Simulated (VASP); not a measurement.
# Bands of NiI₂ along high-symmetry lines, by element

NiI₂ in the trigonal space group R3̄m, a = 3.955 Å and c = 21.024 Å. Calculated in VASP with the PBEsol functional and spin–orbit coupling (6 × 6 × 6 k-points). The size of the dots shows how much of each state lies on each element, as shares of the weight projected on atoms.

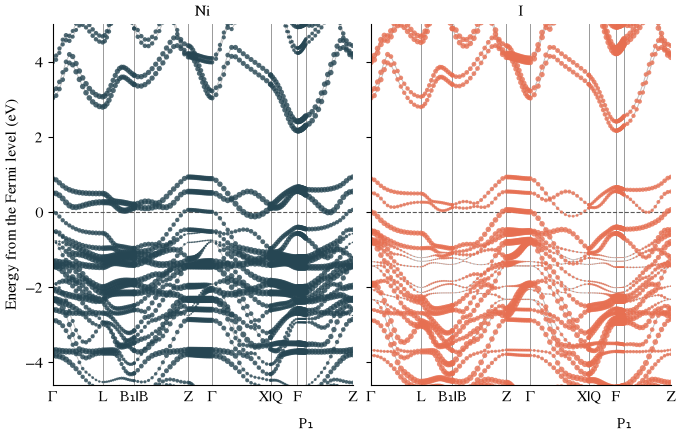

Within 0.3 eV of the Fermi level the states on these lines have 67 % of their weight on Ni and 33 % on I.

The run (VASP, SCF and bands, PBEsol, spin-orbit, NiI2, 3 atoms, k-mesh 6×6×6, cutoff 400 eV) took 33 min on 4 MPI ranks of Intel Xeon Platinum 8488C (Sapphire Rapids), shared host.
